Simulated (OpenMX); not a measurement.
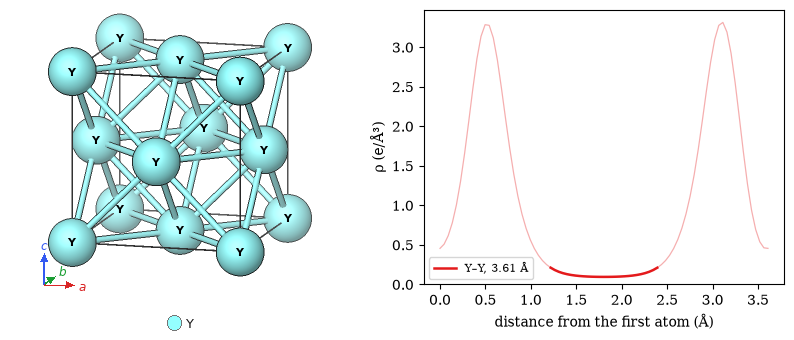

The picture shows: Y. Valence charge density (pseudo) along straight lines between neighbouring atoms. Thin, pale parts lie inside the atomic spheres. The structure is drawn too.

Space group Fm-3m; a structure from a database of computed crystals, not necessarily the ambient phase; computed pressure about −5 GPa in this cell.

The calculation used OpenMX Kohn-Sham DFT of a periodic cell, LDA, OpenMX 2013 LDA set in OpenMX 3.8.5.

In a pseudopotential calculation such maps are meaningful between the atoms, not at the nuclei.

What can be read from the curves?

Answer. Y–Y (3.61 Å): ρ is about 0.1 e/Å³ halfway.

The LDA band structure behind this (4 atoms in its input) took 4.6 min of wall time on one thread of Arm Neoverse V1. The host was shared with other jobs, which can slow a run.
